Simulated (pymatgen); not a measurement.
# Neutron powder lines of TaSe₂

TaSe₂ (space group P6₃/mmc, No. 194), a = 3.430 Å and c = 12.710 Å. The neutron powder pattern was calculated from the crystal structure from 10° to 80° for neutrons of 1.494 Å (kinematic theory, the nuclei alone scatter, B factors of 0.8 to 1.4 Å²). Lines under 1 % of the strongest are left out.

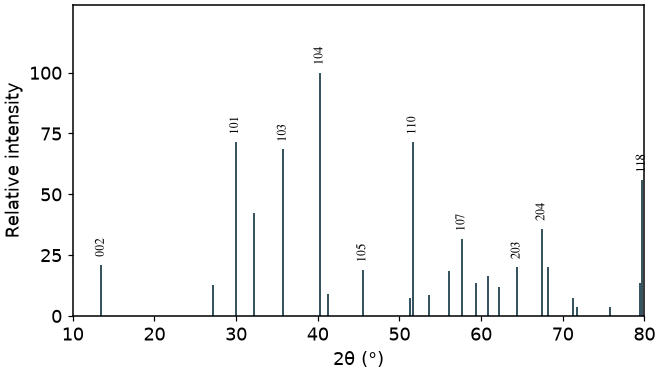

The strongest line is (104) at 2θ = 40.27°, which by Bragg's law belongs to a spacing of 2.170 Å. The next strongest, (101) at 29.93°, reaches 71 % of it. The lines (002), (004), (006) and (008) are orders of reflection by the same planes, stacked along the long c axis. The first line, (002) at 13.50°, comes from the widest-spaced planes that reflect noticeably, 6.355 Å apart.

The nine strongest lines:

| 2θ (°) | d (Å) | hkl | planes | relative intensity |
| --- | --- | --- | --- | --- |
| 13.50 | 6.355 | 002 | 2 | 21 |
| 29.93 | 2.893 | 101 | 12 | 71 |
| 32.23 | 2.691 | 102 | 12 | 42 |
| 35.77 | 2.432 | 103 | 12 | 68 |
| 40.27 | 2.170 | 104 | 12 | 100 |
| 51.64 | 1.715 | 110 | 6 | 71 |
| 57.66 | 1.549 | 107 | 12 | 32 |
| 67.45 | 1.345 | 204 | 12 | 36 |
| 79.72 | 1.165 | 118 | 12 | 56 |

The run (pymatgen, neutron powder pattern, TaSe2) took 1.3 s on 1 thread of Arm Neoverse V2, shared host.
